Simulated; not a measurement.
# TmAuN2: a trial structure relaxed, part 3 of 3

The task: take a trial cell of TmAuN2 to zero force and stress.

DFT PBE, scalar-relativistic, plane waves, PAW; 4f electrons in the core of a trivalent norm-conserving potential. The steps go on from the part before.

**6. Relaxation on the finer mesh**

The end of the coarse run is made exact in the group found at a tolerance of 0.06 Å and reduced to its primitive cell.

Input file input.yaml:

```yaml
crystal:
  lattice:
    - [4.0155023472, 0.0, 0.0]
    - [-2.0077511736, 3.4775270416, 0.0]
    - [0.0, 0.0, 4.293186683]
  atoms:
    - { symbol: Tm, position: [0.6666666667, 0.3333333333, 0.5] }
    - { symbol: Au, position: [0.3333333333, 0.6666666667, 0.0] }
    - { symbol: "N", position: [0.0, 0.0, 0.65188205] }
    - { symbol: "N", position: [0.0, 0.0, 0.34811795] }
basis:
  ecutwfc: 690
kpoints:
  mp_grid: { grid: [12, 12, 12] }
hamiltonian:
  xc: pbe
  pseudopotentials:
    kind: paw
    paw: { Tm: "pseudopotentials/pbe/nc/lanthanide_3plus/Tm.nc.paw" }
scf:
  occupations: { method: gaussian, width: 0.1 }
output:
  forces: true
  stress: true
  eigenvalues: true
  write_density: true
  write_potential: true
  elf: true
  volumetric_format: npy
relax:
  adjacent_minimum: "off"
  f_tol: 0.01
  max_steps: 80
  cell: { stress_tol: 0.05 }
```

Run with:

```console
> dft run input.yaml --threads 1 --pin off --max-ram 2560MiB --backend cpu --events-out ev --progress --plain --runs-dir out
```

The program printed:

```text
Warning: RAYON_NUM_THREADS=1 ignored (pool sized by the plan → 1); use --threads N
Tm: read from a norm-conserving record beside PAW files; such a site has no one-centre terms, and under a hybrid no exact exchange with its core (scaled_semilocal), whatever hamiltonian.pseudopotentials.frozen_core_exchange says
Engine: dft, aarch64-unknown-linux-gnu
Pseudopotentials: kind: paw
Pseudopotential: Tm, nc, valence charge 11, recommended cutoff 680.284656 eV (normal), <dir>
Pseudopotential: Au, paw, valence charge 19, recommended cutoff 420 eV (normal), Au.paw
Pseudopotential: N, paw, valence charge 5, recommended cutoff 420 eV (normal), N.paw
Functional definition: PBE
  parameter kappa = 0.804
  parameter beta = 0.06672455060314922
  exchange = pbe_x(kappa = kappa, mu = beta*pi^2/3)
  correlation = pbe_c(beta = beta)
Crystal: 4 atoms, lattice volume = 59.950 Å³
Basis set: ecut = 690 eV, 2533 PW (Γ), exchange–correlation on 72×72×80 points (8 copies of the dense FFT grid, shifted against one another)
Bands: 24, of which v1, the nominal top of the filled ones, is band 20 counted from 1 (19 counted from 0)
Symmetry: 12 space group operations
Space group: P-6m2 (ITA 187), of the structure as read, at distance tolerance 3.9e-5 Å
k-points: 133 of 1728 (time reversal used)
Non-local potential: Tm, projectors of the file, l = 0: 2, l = 1: 2, l = 2: 2, l = 3: 1
Non-local potential: Au, projectors of the file, l = 0: 3, l = 1: 2, l = 2: 2, l = 3: 1
Non-local potential: N, projectors of the file, l = 0: 2, l = 1: 2, l = 2: 1
PAW form: soft (Blöchl's): semilocal exchange-correlation on the pseudo side does not see the compensation charge
PAW one-centre angular grid: Au, 590 points (default); XC on 64 Gauss nodes
PAW one-centre angular grid: N, 110 points (default); XC on 64 Gauss nodes
Initial density: superposition of atomic densities (chi_scale 0.1, normalization cell, long waves kept (reshape's long-wave potential 0.00 eV rms))
Initial wavefunctions: pseudopotential atomic-orbital guess
Functional: x = pbe(κ = 0.804, μ = 0.2195149727645171), c = pbe(β = 0.06672455060314922)
SCF iter   1: F=—  HF=-15168.218470 eV  |F-HF|=—  |Δ(HF+E_count)|=         —  Δρ=1.27e-1  dr2=1.83e1  ethr=3.10e-3  ⟨swp⟩=4.1  Hψ=11302  notcnv=0
preconditioner: auto → Kerker (q_TF=auto, 2.550 Å⁻¹)  [metal: Δε(μ)=0.010 eV  Ē_g=7.765 eV  σ=0.100 eV  W_gap=0.06  n_scr=20 (ndim 8)  ℏωp=23.5 eV  f_vac=0.000  D(μ)=3.85/eV (n_scr^D=28)]
SCF iter   2: F=—  HF=-15166.231346 eV  |F-HF|=—  |Δ(HF+E_count)|=    1.99e0  Δρ=6.00e-2  dr2=4.50e0  ethr=3.10e-3  ⟨swp⟩=2.1  Hψ=5690  notcnv=0
SCF iter   3: F=—  HF=-15165.475702 eV  |F-HF|=—  |Δ(HF+E_count)|=   7.56e-1  Δρ=1.69e-2  dr2=4.43e-1  ethr=3.10e-3  ⟨swp⟩=2.1  Hψ=5480  notcnv=0
SCF iter   4: F=—  HF=-15165.375974 eV  |F-HF|=—  |Δ(HF+E_count)|=   9.97e-2  Δρ=3.59e-3  dr2=1.28e-2  ethr=1.11e-3  ⟨swp⟩=2.1  Hψ=4858  notcnv=0
SCF iter   5: F=—  HF=-15165.374363 eV  |F-HF|=—  |Δ(HF+E_count)|=   1.61e-3  Δρ=1.28e-3  dr2=7.90e-4  ethr=3.19e-5  ⟨swp⟩=2.0  Hψ=4387  notcnv=0
SCF iter   6: F=—  HF=-15165.374464 eV  |F-HF|=—  |Δ(HF+E_count)|=   1.01e-4  Δρ=2.30e-4  dr2=3.02e-5  ethr=1.97e-6  ⟨swp⟩=2.0  Hψ=4656  notcnv=0
SCF iter   7: F=—  HF=-15165.374486 eV  |F-HF|=—  |Δ(HF+E_count)|=   2.20e-5  Δρ=5.70e-5  dr2=2.72e-6  ethr=7.55e-8  ⟨swp⟩=2.3  Hψ=4919  notcnv=0
SCF iter   8: F=—  HF=-15165.374487 eV  |F-HF|=—  |Δ(HF+E_count)|=   1.05e-6  Δρ=2.07e-5  dr2=6.46e-7  ethr=6.80e-9  ⟨swp⟩=2.0  Hψ=4993  notcnv=0
SCF iter   9: F=-15165.374487 eV  HF=-15165.374487 eV  |F-HF|=5.60e-9  |Δ(HF+E_count)|=   5.86e-8  Δρ=5.29e-6  dr2=2.33e-8  ethr=2.50e-10  ⟨swp⟩=7.6  Hψ=22130  notcnv=0
the search or the solves at the SCF's close seem to have found levels that the self-consistency loop had missed (the run counts 1). By its estimate they hold under 1e-12 electrons; where the run keeps them, the occupations were computed again with them
SCF 1 converged in 9 iterations: F = -15165.374487 eV  dr2 = 2.33e-8
relax step   1: F+E_penalty+E_count = -15165.37448702 eV  Δ(F+E_penalty+E_count) = +0.000e0 eV  max|allowed force component| = 1.753e-1 eV/Å  Δτ_max = 0.0000 Å  P = -0.210 GPa  Ω = 59.950 Å³  (9 SCF iters, dr2 threshold 1.00e-7 eV, accepted)
Crystal: 4 atoms, lattice volume = 60.093 Å³
Initial density: handed on by an earlier stage of this run
Initial wavefunctions: those handed on with the density
iter 1 solved again at ethr=1.05e-6 eV; its pass at ethr=3.10e-3 eV (dr2=4.20e-4 eV) is discarded
SCF iter   1: F=—  HF=-15165.374885 eV  |F-HF|=—  |Δ(HF+E_count)|=         —  Δρ=8.68e-4  dr2=4.15e-4  ethr=1.05e-6  ⟨swp⟩=2.1  Hψ=16897  notcnv=0
preconditioner: auto → Kerker (q_TF=auto, 2.549 Å⁻¹)  [metal: Δε(μ)=0.029 eV  Ē_g=12.617 eV  σ=0.100 eV  W_gap=0.16  n_scr=20 (ndim 8)  ℏωp=26.2 eV  f_vac=0.000  D(μ)=1.82/eV (n_scr^D=20)]
SCF iter   2: F=—  HF=-15165.374797 eV  |F-HF|=—  |Δ(HF+E_count)|=   8.77e-5  Δρ=2.94e-4  dr2=4.32e-5  ethr=1.04e-6  ⟨swp⟩=2.0  Hψ=4634  notcnv=0
SCF iter   3: F=—  HF=-15165.374791 eV  |F-HF|=—  |Δ(HF+E_count)|=   6.41e-6  Δρ=1.13e-4  dr2=5.47e-6  ethr=1.08e-7  ⟨swp⟩=2.0  Hψ=4577  notcnv=0
SCF iter   4: F=—  HF=-15165.374792 eV  |F-HF|=—  |Δ(HF+E_count)|=   1.05e-6  Δρ=2.57e-5  dr2=5.72e-7  ethr=1.37e-8  ⟨swp⟩=2.0  Hψ=5849  notcnv=0
SCF iter   5: F=-15165.374792 eV  HF=-15165.374792 eV  |F-HF|=8.92e-9  |Δ(HF+E_count)|=   1.23e-7  Δρ=1.14e-5  dr2=1.50e-7  ethr=1.00e-9  ⟨swp⟩=9.2  Hψ=21124  notcnv=0
SCF 2 converged in 5 iterations: F = -15165.374792 eV  dr2 = 1.50e-7
relax step   2: F+E_penalty+E_count = -15165.37479193 eV  Δ(F+E_penalty+E_count) = -3.049e-4 eV  max|allowed force component| = 7.632e-2 eV/Å  Δτ_max = 0.0037 Å  P = -0.156 GPa  Ω = 60.093 Å³  energy of the carried Pulay correction = -1.524e-4 eV  (5 SCF iters, dr2 threshold 4.00e-7 eV, accepted)
Crystal: 4 atoms, lattice volume = 60.009 Å³
iter 1 solved again at ethr=1.10e-7 eV; its pass at ethr=3.10e-3 eV (dr2=4.39e-5 eV) is discarded
SCF iter   1: F=—  HF=-15165.374982 eV  |F-HF|=—  |Δ(HF+E_count)|=         —  Δρ=2.92e-4  dr2=5.58e-5  ethr=1.10e-7  ⟨swp⟩=2.1  Hψ=16577  notcnv=0
preconditioner: auto → Kerker (q_TF=auto, 2.550 Å⁻¹)  [metal: Δε(μ)=0.039 eV  Ē_g=12.621 eV  σ=0.100 eV  W_gap=0.21  n_scr=20 (ndim 8)  ℏωp=26.3 eV  f_vac=0.000  D(μ)=1.82/eV (n_scr^D=20)]
SCF iter   2: F=—  HF=-15165.374968 eV  |F-HF|=—  |Δ(HF+E_count)|=   1.40e-5  Δρ=1.34e-4  dr2=8.90e-6  ethr=1.10e-7  ⟨swp⟩=2.1  Hψ=4091  notcnv=0
SCF iter   3: F=—  HF=-15165.374966 eV  |F-HF|=—  |Δ(HF+E_count)|=   2.27e-6  Δρ=5.08e-5  dr2=1.66e-6  ethr=2.22e-8  ⟨swp⟩=2.5  Hψ=4253  notcnv=0
SCF iter   4: F=-15165.374965 eV  HF=-15165.374965 eV  |F-HF|=4.95e-8  |Δ(HF+E_count)|=   4.74e-7  Δρ=1.11e-5  dr2=1.20e-7  ethr=9.10e-10  ⟨swp⟩=10.2  Hψ=24676  notcnv=0
SCF 3 converged in 4 iterations: F = -15165.374965 eV  dr2 = 1.20e-7
relax step   3: F+E_penalty+E_count = -15165.37496513 eV  Δ(F+E_penalty+E_count) = -1.732e-4 eV  max|allowed force component| = 1.743e-2 eV/Å  Δτ_max = 0.0003 Å  P = +0.053 GPa  Ω = 60.009 Å³  energy of the carried Pulay correction = -6.261e-5 eV  (4 SCF iters, dr2 threshold 3.64e-7 eV, accepted)
Crystal: 4 atoms, lattice volume = 60.036 Å³
iter 1 solved again at ethr=7.06e-8 eV; its pass at ethr=3.10e-3 eV (dr2=2.82e-5 eV) is discarded
SCF iter   1: F=—  HF=-15165.374967 eV  |F-HF|=—  |Δ(HF+E_count)|=         —  Δρ=1.72e-4  dr2=2.65e-5  ethr=7.06e-8  ⟨swp⟩=2.1  Hψ=16476  notcnv=0
preconditioner: auto → Kerker (q_TF=auto, 2.550 Å⁻¹)  [metal: Δε(μ)=0.038 eV  Ē_g=12.621 eV  σ=0.100 eV  W_gap=0.21  n_scr=20 (ndim 8)  ℏωp=26.2 eV  f_vac=0.000  D(μ)=1.83/eV (n_scr^D=20)]
SCF iter   2: F=—  HF=-15165.374964 eV  |F-HF|=—  |Δ(HF+E_count)|=   3.24e-6  Δρ=7.86e-5  dr2=5.11e-6  ethr=6.61e-8  ⟨swp⟩=2.0  Hψ=3500  notcnv=0
SCF iter   3: F=—  HF=-15165.374964 eV  |F-HF|=—  |Δ(HF+E_count)|=   3.26e-7  Δρ=3.13e-5  dr2=1.38e-6  ethr=1.28e-8  ⟨swp⟩=2.2  Hψ=4249  notcnv=0
SCF iter   4: F=—  HF=-15165.374963 eV  |F-HF|=—  |Δ(HF+E_count)|=   3.47e-7  Δρ=1.14e-5  dr2=6.66e-8  ethr=3.46e-9  ⟨swp⟩=2.0  Hψ=4671  notcnv=0
SCF iter   5: F=-15165.374963 eV  HF=-15165.374963 eV  |F-HF|=1.29e-9  |Δ(HF+E_count)|=   2.04e-9  Δρ=2.90e-6  dr2=4.67e-9  ethr=6.49e-11  ⟨swp⟩=8.1  Hψ=19420  notcnv=0
SCF 4 converged in 5 iterations: F = -15165.374963 eV  dr2 = 4.67e-9
relax step   4: F+E_penalty+E_count = -15165.37496345 eV  Δ(F+E_penalty+E_count) = +1.678e-6 eV  max|allowed force component| = 6.519e-3 eV/Å  Δτ_max = 0.0001 Å  P = +0.025 GPa  Ω = 60.036 Å³  energy of the carried Pulay correction = -9.145e-5 eV  (5 SCF iters, dr2 threshold 2.60e-8 eV, accepted)
Initial wavefunctions: pseudopotential atomic-orbital guess (no wavefunctions were taken with the density)
iter 1 solved again at ethr=9.91e-8 eV; its pass at ethr=3.10e-3 eV (dr2=3.97e-5 eV) is discarded
SCF iter   1: F=—  HF=-15165.375047 eV  |F-HF|=—  |Δ(HF+E_count)|=         —  Δρ=4.52e-5  dr2=2.78e-8  ethr=9.91e-8  ⟨swp⟩=3.8  Hψ=20625  notcnv=0
SCF iter   2: F=—  HF=-15165.375061 eV  |F-HF|=—  |Δ(HF+E_count)|=   1.40e-5  Δρ=2.28e-5  dr2=6.34e-9  ethr=6.95e-11  ⟨swp⟩=3.0  Hψ=6775  notcnv=0
SCF iter   3: F=—  HF=-15165.375064 eV  |F-HF|=—  |Δ(HF+E_count)|=   3.66e-6  Δρ=3.44e-6  dr2=9.44e-10  ethr=1.58e-11  ⟨swp⟩=2.0  Hψ=4918  notcnv=0
SCF iter   4: F=—  HF=-15165.375064 eV  |F-HF|=—  |Δ(HF+E_count)|=   7.33e-8  Δρ=5.65e-7  dr2=1.83e-10  ethr=2.36e-12  ⟨swp⟩=3.0  Hψ=4930  notcnv=0
SCF iter   5: F=-15165.375064 eV  HF=-15165.375064 eV  |F-HF|=6.91e-11  |Δ(HF+E_count)|=  9.73e-10  Δρ=2.03e-7  dr2=3.98e-11  ethr=1.00e-12  ⟨swp⟩=6.1  Hψ=14800  notcnv=0
SCF 5 converged in 5 iterations: F = -15165.375064 eV  dr2 = 3.98e-11
relax step   5: F+E_penalty+E_count = -15165.37506432 eV  Δ(F+E_penalty+E_count) = -1.009e-4 eV  max|allowed force component| = 6.537e-3 eV/Å  Δτ_max = 0.0000 Å  P = +0.027 GPa  Ω = 60.036 Å³  stress off target by 4.75e-2 GPa  SCF on the basis re-selected at this cell (its energy is not comparable with the rows above)  (5 SCF iters)
basis re-selected at this cell: Δ(F+E_penalty+E_count) = -1.009e-4 eV, ΔP = +0.002 GPa vs the last step (what re-selecting the basis moved, of the pressure what is left beyond the Pulay correction that the steps carried, after the strain that the cell walked since its last selection, with what the two solves' SCF thresholds leave and, on support functions, any second-order correction that the steps lacked; it is no measure of the basis error at this ecutwfc). This SCF's stress stands 4.75e-2 GPa from its target on what of the cell is left free (relax.cell.stress_tol is 5.00e-2 GPa) and its largest allowed force component is 6.54e-3 eV/Å (relax.f_tol is 1.00e-2 eV/Å): within both
SCF converged after 5 iterations
Free energy (F): -15165.375064 eV
Harris-Foulkes:  -15165.375064 eV  (|F-HF|=6.91e-11)
Internal energy: -15165.365917 eV  (E = F + TS)
E sigma→0 (E₀):  -15165.370491 eV
Entropy (-TS):   -0.009147 eV (-2.287 meV/atom)
Fermi energy:    13.070724 eV
--- Per-component energies (eV) ---
  E_band       = -430.918720
  E_kinetic    = 1177.892172
  E_local      = -3179.474568  (includes V_loc(G=0)·N_el)
  E_nonlocal   = 148.053675
  E_hartree    = 1230.523131
  E_xc         = -665.140048
  E_vxc        = -638.493165  (∫ρ·V_xc dr)
  E_paw        = -9960.604028  (= ΣΔE_a)
  E_vpaw       = -399.943270  (= ΣTr[D̂ρ^β])
  E_aug_tail   = 0.000050  (compensation charges beyond the density's cutoff)
  E_ewald      = -3916.616300
  E_smearing   = -0.009147  (= −TS)
  E_closure    = -0.000000  (closes the sum)
  Σ components = -15165.375064   (vs F -15165.375064, Δ=0.00e0)
--- Forces (eV/Å), atoms counted from 1 ---
  atom   1  Tm     0.00000000    -0.00000000     0.00000000
  atom   2  Au    -0.00000000     0.00000000     0.00000000
  atom   3  N     -0.00000000    -0.00000000    -0.00653720
  atom   4  N     -0.00000000    -0.00000000     0.00653720
  max |Σ_I F_I| component: 1.35e-16 eV/Å
--- Stress (GPa, compression-positive) ---
        0.047516      -0.000000       0.000000
       -0.000000       0.047516       0.000000
        0.000000       0.000000      -0.014300
  P = ⅓ Tr σ = 0.0269 GPa (0.269 kbar)
--- Band table (eV; the first three rows and the last of 133) ---
  k-point 0: bands = ["-92.0996", "-43.6309", "-43.4949", "-43.4949", "-39.5870", "-12.4772", "-12.4772", "-12.3236", "-8.0958", "3.1196", "5.3336", "6.0088", "6.0088", "8.5800", "9.1328", "9.1328", "9.5838", "9.5838", "11.7692", "12.8844", "12.8844", "15.9993", "18.2993", "18.2993"]
  k-point 1: bands = ["-92.0996", "-43.6309", "-43.4949", "-43.4949", "-39.5870", "-12.4770", "-12.4770", "-12.3264", "-8.0924", "3.0061", "5.5164", "6.0068", "6.0068", "8.6186", "9.1399", "9.1399", "9.5577", "9.5577", "11.7735", "12.9271", "12.9271", "15.9137", "18.0903", "18.0903"]
  k-point 2: bands = ["-92.0996", "-43.6310", "-43.4949", "-43.4949", "-39.5868", "-12.4765", "-12.4765", "-12.3341", "-8.0833", "2.7535", "5.9715", "6.0020", "6.0020", "8.7272", "9.1315", "9.1315", "9.5202", "9.5202", "11.7772", "13.0367", "13.0367", "15.6138", "17.7110", "17.7110"]
  k-point 132: bands = ["-92.0996", "-43.6311", "-43.4962", "-43.4961", "-39.5802", "-12.9215", "-12.5860", "-12.3260", "-7.3287", "2.1395", "5.7066", "6.9412", "7.6325", "8.7179", "9.4294", "9.6487", "9.8195", "9.8582", "10.2937", "12.0521", "13.1926", "16.1637", "16.3814", "17.5828"]
--- Relaxed structure (4 steps of the walk, 4 accepted, 1 SCFs on fresh bases) ---
  F+E_penalty+E_count = -15165.37506432 eV   max|allowed force component| = 6.537e-3 eV/Å   (the final SCF, on the basis selected at the relaxed cell)
  cell:  # Å, volume = 60.0356 Å³
    - [4.012314750432537, 5.269293354944385e-34, 0.0]
    - [-2.0061573752162687, 3.4747665018535976, 0.0]
    - [0.0, 0.0, 4.306140823683995]
  atoms:
    - { symbol: Tm, position: [0.6666666666666666, 0.3333333333333333, 0.5] }
    - { symbol: Au, position: [0.3333333333333333, 0.6666666666666667, 5.050803762057157e-20] }
    - { symbol: N, position: [-1.664540754049316e-34, 4.9843953165730745e-34, 0.6509162374890066] }
    - { symbol: N, position: [2.271379268151483e-34, 6.461253188150285e-34, 0.3490837625109934] }
```

Run time: 3.5 min. Hardware: 1 thread of Arm Neoverse V1, shared host; peak memory 0.57 GiB.

Relaxation path:

| step | E - E(step 1) (eV/cell) | largest force component (eV/Å) | pressure (GPa) | volume (Å³) |
| --- | --- | --- | --- | --- |
| 1 | 0.0000 | 0.1753 | -0.21 | 59.95 |
| 2 | -0.0003 | 0.0763 | -0.16 | 60.09 |
| 3 | -0.0005 | 0.0174 | 0.05 | 60.01 |
| 4 | -0.0005 | 0.0065 | 0.02 | 60.04 |
| 5 | -0.0006 | 0.0065 | 0.03 | 60.04 |

Step 1 is the start. Step 5 repeats the geometry before it on a plane-wave basis chosen anew for that cell, so its energy need not be comparable with the rows above.

|  | before | after | change |
| --- | --- | --- | --- |
| a (Å) | 4.016 | 4.012 | -0.1 % |
| b (Å) | 4.016 | 4.012 | -0.1 % |
| c (Å) | 4.293 | 4.306 | +0.3 % |
| volume (Å³/atom) | 14.99 | 15.01 | +0.1 % |
| shortest distance (Å) | 1.304 | 1.300 | -0.3 % |
| space group (0.01 Å) | P-6m2 | P-6m2 | same |

Forces and stress were held to the start's 12 operations: a distortion of lower symmetry was not tested.

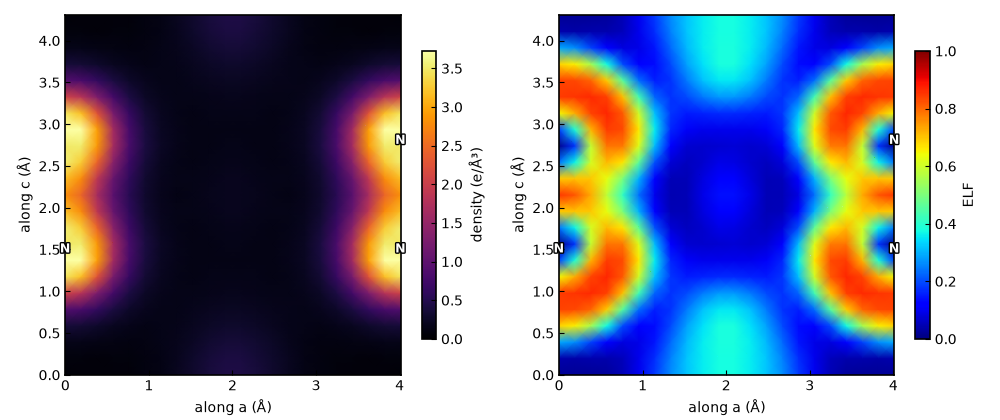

Density (left) and ELF (right) in a lattice plane of the grid's cell (edges 4.01 and 4.31 Å, at 0.000 of the third edge), which holds N. Only atoms in the plane are labelled. Both are smooth fields of the valence electrons: close to the nuclei they are not physical.

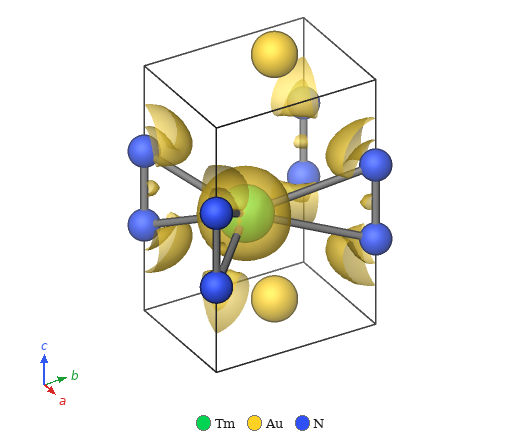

Surface of ELF = 0.79, drawn in one cell.

Outside the cores ELF peaks at 0.87 beside N, off the lines to its neighbours, 0.6 Å from N; 0.85 on the N–N line, 0.6 Å from N.

**7. Changed: ecutwfc 600 eV, hubbard.sites [{species: Au, l: d, u_eff: 2.0}], hubbard.double_counting fll, occupations.method methfessel_paxton, occupations.width 0.005**

Input file input.yaml:

```yaml
crystal:
  lattice:
    - [4.0123147504, 0.0, 0.0]
    - [-2.0061573752, 3.4747665019, 0.0]
    - [0.0, 0.0, 4.3061408237]
  atoms:
    - { symbol: Tm, position: [0.6666666667, 0.3333333333, 0.5] }
    - { symbol: Au, position: [0.3333333333, 0.6666666667, 0.0] }
    - { symbol: "N", position: [0.0, 0.0, 0.6509162375] }
    - { symbol: "N", position: [0.0, 0.0, 0.3490837625] }
basis:
  ecutwfc: "600 eV"
kpoints:
  mp_grid: { grid: [12, 12, 12] }
hamiltonian:
  xc: pbe
  pseudopotentials:
    kind: paw
    paw: { Tm: "pseudopotentials/pbe/nc/lanthanide_3plus/Tm.nc.paw" }
  hubbard: { sites: [{ species: Au, l: d, u_eff: 2.0 }], double_counting: fll }
scf:
  occupations: { method: methfessel_paxton, width: 0.005 }
output:
  forces: true
  eigenvalues: true
  stress: true
```

Run with:

```console
> dft run input.yaml --threads 1 --pin off --max-ram 2560MiB --backend cpu --events-out ev --progress --plain --runs-dir out
```

The program printed, cut to the lines that bear on the results:

```text
Warning: basis.ecutwfc = 600 eV is below the records' recommended 680.284656 eV, and the density's cutoff is lower with it unless basis.ecutrho_ratio is high enough to keep the records' density cutoff: compare with a run at a higher cutoff
Warning: RAYON_NUM_THREADS=1 ignored (pool sized by the plan → 1); use --threads N
Tm: read from a norm-conserving record beside PAW files; such a site has no one-centre terms, and under a hybrid no exact exchange with its core (scaled_semilocal), whatever hamiltonian.pseudopotentials.frozen_core_exchange says
[...]
Fermi energy:    13.015366 eV
[...]
--- Forces (eV/Å), atoms counted from 1 ---
  atom   1  Tm     0.00000000    -0.00000000     0.00000000
  atom   2  Au    -0.00000000     0.00000000     0.00000000
  atom   3  N      0.00000000     0.00000000    -0.04257273
  atom   4  N      0.00000000    -0.00000000     0.04257273
[...]
--- Stress (GPa, compression-positive) ---
        0.594775       0.000000       0.000000
        0.000000       0.594775       0.000000
        0.000000       0.000000       1.482092
  P = ⅓ Tr σ = 0.8905 GPa (8.905 kbar)
--- Band table (eV; the first three rows and the last of 133) ---
[... band rows left out ...]
[...]
Occupation matrices written to <dir>
```

It took 40 s on 1 thread of Arm Neoverse V1, shared host; peak memory 0.66 GiB.

| run | ending | energy change | pressure (GPa) | gap (eV) | force (eV/Å) | cycles | time |
| --- | --- | --- | --- | --- | --- | --- | --- |
| step 6 | converged | 0 | 0.0 | 0.00 | 0.01 | - | 3.5 min |
| variant | converged | +93.7 meV/atom (σ→0) (Hubbard term changed: no physical gain or loss) | 0.9 | 0.00 | 0.04 | 9 | 40 s |

Changing the cutoff, Hubbard U, double counting of the Hubbard term and smearing moves the energy by +93.7 meV/atom (σ→0 values), and the pressure goes from 0.0 to 0.9 GPa and the largest force goes from 0.01 to 0.04 eV/Å. The U term adds an energy of its own, so the shift says nothing about which run is better. The log warns that the cutoff is under what these potentials recommend, so the shift holds truncation error.

**8. Summary of results**

What follows sums up all 3 parts. Changes of volume or cell count from the first structure of part 1.

| quantity | value |
| --- | --- |
| symmetry at the end (tolerance 0.05 Å) | space group P-6m2 (No. 187) |
| conventional cell | a = 4.012 Å, b = 4.012 Å, c = 4.306 Å, α = 90.00°, β = 90.00°, γ = 120.00° |
| volume | 15.01 Å³/atom |
| energy over the elements (uncorrected; H, N, O, F and Cl as molecules) | -0.04 eV/atom |
| gap on the mesh | none (metal) |

The space group P-6m2 (No. 187) is kept, and the volume per atom grows by 11.2 % from the first guess. The formation energy of this structure is too near zero to say whether it is bound against the elements. No finished test with a distortion of lower symmetry is shown, so the end may be a saddle point. Spin-orbit coupling is left out for Au, Tm. The lanthanide's 4f electrons sit in the core of its potential, so it is trivalent by construction and shows no f bands or moments. Other magnetic orders were not searched.
